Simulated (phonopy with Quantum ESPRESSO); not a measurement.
# Atomic motion in the optical modes of CH₄

CH₄ (space group I4̄3m, No. 217). The arrows show how the atoms move in three of the vibrations at the zone centre; half a period later all arrows turn round. Modes computed with LDA in Quantum ESPRESSO and phonopy by finite displacements in a 1 × 1 × 1 supercell (6 × 6 × 6 k-points for the unit cell).

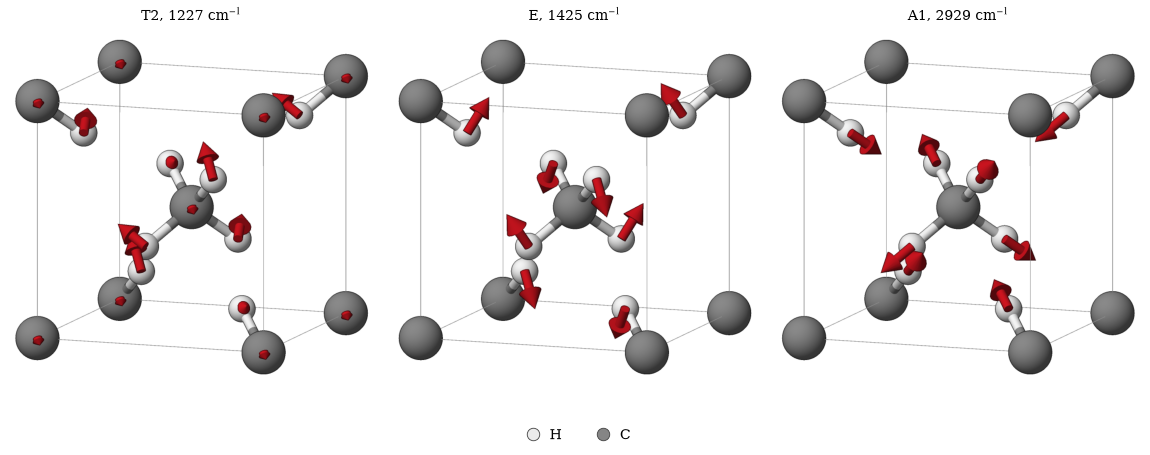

- The T2 mode at 1227 cm⁻¹ is threefold, so the motion can also point elsewhere; in it H has 84 % of the kinetic energy.
- The E mode at 1425 cm⁻¹ is twofold, so the motion can also point elsewhere; in it the C atom stays at rest and the H atoms move.
- The A1 mode at 2929 cm⁻¹: the C atom stays at rest and the H atoms move.

The structure is taken as given: this run doesn't tell whether it is the form that the compound takes at room conditions.

Cost of the run (Quantum ESPRESSO, forces on displaced supercells, LDA, H4C, 5 atoms, k-mesh 6×6×6, supercell 1×1×1): 17 s of wall time on 2 threads of Arm Neoverse V1, shared host.

[This study's Quantum ESPRESSO runs used version 7.5.]
